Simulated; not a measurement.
## Electronic structure of Si in real space

The calculation's input:

```
crystal:
  lattice:
    - [-3.7052334127, 3.7052334127, 1.9304179815]
    - [3.7052334127, -3.7052334127, 1.9304179815]
    - [3.2368517624, 3.2368517624, -1.9304179815]
  atoms:
    - { symbol: Si, position: [0.1786105079, 0.1786105079, 0.3572210158] }
    - { symbol: Si, position: [0.8213894921, 0.8213894921, 0.6427789842] }
    - { symbol: Si, position: [0.1786105079, 0.8213894921, 0.0] }
    - { symbol: Si, position: [0.8213894921, 0.1786105079, 0.0] }
basis:
  ecutwfc: 420
kpoints:
  mp_grid: { grid: [10, 10, 10] }
hamiltonian:
  xc: pbe
  pseudopotentials: { kind: paw, paw: { folder: soft_1 } }
scf:
  occupations: { method: gaussian, width: 0.05 }
output:
  forces: true
  stress: true
  eigenvalues: true
  write_density: true
  write_potential: true
  elf: true
  volumetric_format: npy
```

Command:

```sh
dft run input.yaml --threads 1 --pin off --max-ram 2048MiB --backend cpu --events-out ev --progress --plain --runs-dir out
```

Below, planes, directions and counts refer to the conventional cell (a = 3.86 Å, b = 9.16 Å, c = 10.48 Å, α = 90.00°, β = 90.00°, γ = 90.00°).

Space group Fmmm; a structure from a database of computed crystals, not necessarily the ambient phase; changed on purpose from its base cell (engineering shear strain xy -0.1400, equal normal strain along x and y +0.0375); not relaxed (largest force 0.7 eV/Å); computed pressure about −5 GPa in this cell; PAW files of the earlier set (soft_1).

The calculation used DFT PBE, scalar-relativistic, plane waves, PAW.

Core electrons are frozen (PAW), and the valence fields are smoothed inside the atomic spheres.

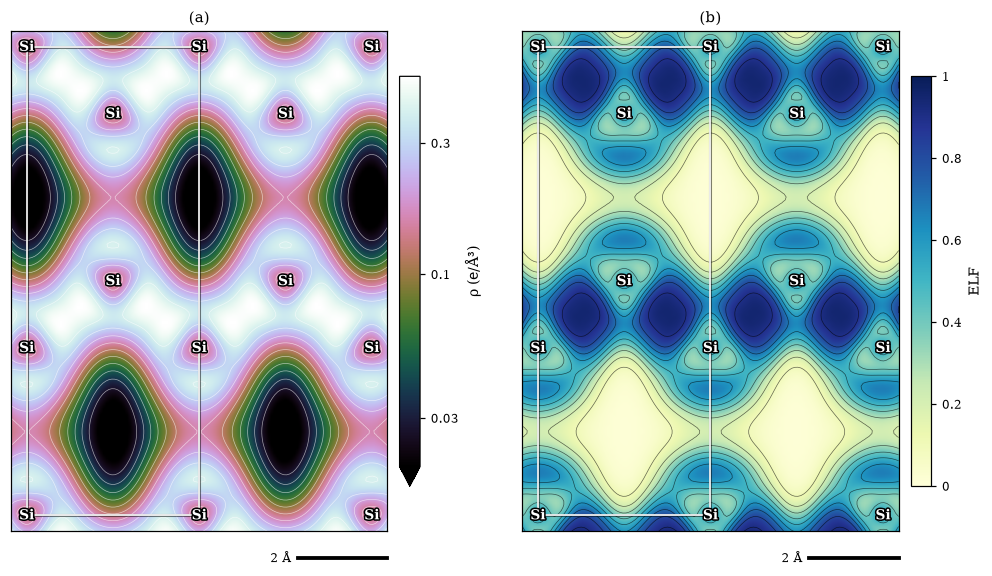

Figure 1. (a) valence electron density; (b) electron localisation function on the (010) plane of the conventional cell.

**Read the bonding off the picture.**

Atoms in the plane: Si. Si–Si (2.44 Å): ρ at the midpoint is about 0.51 e/Å³; the ELF peaks at about 0.95 between the atoms. Between the atoms the lowest density in this plane is 0.02 e/Å³.

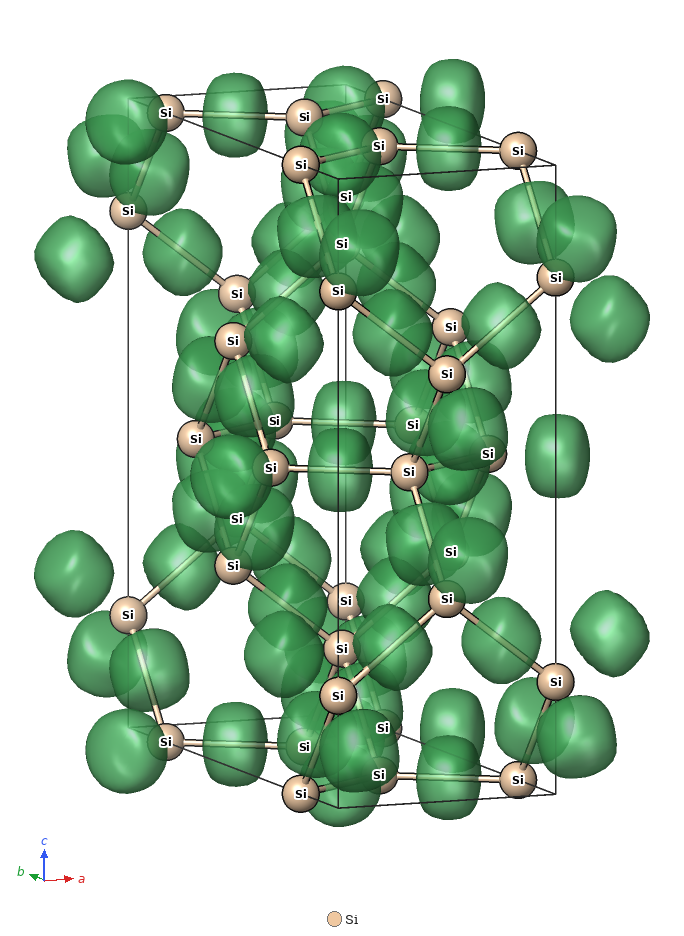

Figure 2. Isosurface of the ELF at 0.8 (green), seen slightly off an axis. Only the valence region is drawn (cores and ρ < 0.01 e/Å³ removed). Sticks mark near contacts.

**Where are the electrons localised?**

The ELF exceeds this value in 32 regions between bonded Si–Si atoms, counted in one cell of 16 atoms. Any copies at cell faces, edges or corners count once. Along the contacts the grid gives the following. Si–Si (2.33 Å): the ELF peaks at about 0.95 between the atoms.

**Does the calculation give a band gap?**

It is gapless in this calculation (a metal or semimetal).

Cost: the PBE single point behind this (4 atoms in its input) took 14 s on one thread of AMD EPYC 7R43 (Zen 3), with a peak memory of 0.51 GiB. The host was shared, so the time is rough. The program was a development build.
